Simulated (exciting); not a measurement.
# X-ray absorption near the O K edge of Y₂CN₂O₂ from the Bethe–Salpeter equation

Y₂CN₂O₂ (space group P3̄m1, No. 164), a = 3.699 Å and c = 8.169 Å. The absorbing O atom has four Y at 2.22 to 2.29 Å as nearest neighbours. The all-electron program exciting solved the Bethe–Salpeter equation for the O K edge on LDA bands, with 44 empty bands on 4 × 4 × 2 k-points and a Lorentzian half width of 0.45 eV. One curve leaves out the interaction between the excited electron and the core hole.

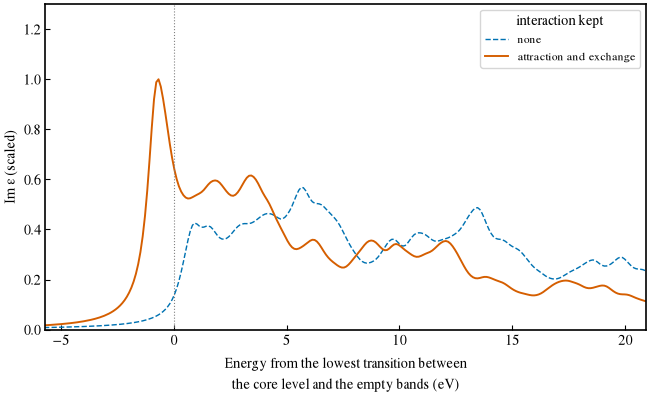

In the range drawn the curve without any interaction is highest at 5.7 eV, the one with the full interaction at −0.7 eV. Of the absorption drawn, the part below 3 eV rises from 16 to 38 %: the attraction between the electron and the hole moves weight down. The maximum at −0.7 eV lies under the onset: there the electron is bound to the core hole. On 32 k-points such energies aren't converged. Leaving out the exchange part of the interaction changes the curve by at most 8 % of its height. With 32 k-points the small features at higher energy aren't all real. The computed onset is no measured edge energy, so only energy differences are shown. The run says nothing on whether this crystal structure is the stable one.

Measured cost of this study's runs, whether or not they are used above (exciting, LDA, LAPW, Y2CN2O2, 7 atoms), on shared hosts:

| run | k-mesh | empty bands | hardware | runs | wall time |
| --- | --- | --- | --- | --- | --- |
| SCF | 5×5×2 | – | 4 MPI ranks of Arm Neoverse V2 | 2 | 9.6 to 11 min each |
| core-level BSE | 4×4×2 | 44 | 4 MPI ranks of Arm Neoverse V2 | 1 | 21 min |
| independent-particle core spectrum, from stored matrix elements | 4×4×2 | 44 | 4 threads of Arm Neoverse V2 | 1 | 1.5 s |
| core-level BSE without exchange, from stored matrix elements | 4×4×2 | 44 | 4 threads of Arm Neoverse V2 | 1 | 14 s |

Each time is that of one step. Some steps read the files of earlier runs, which need not all be listed here.
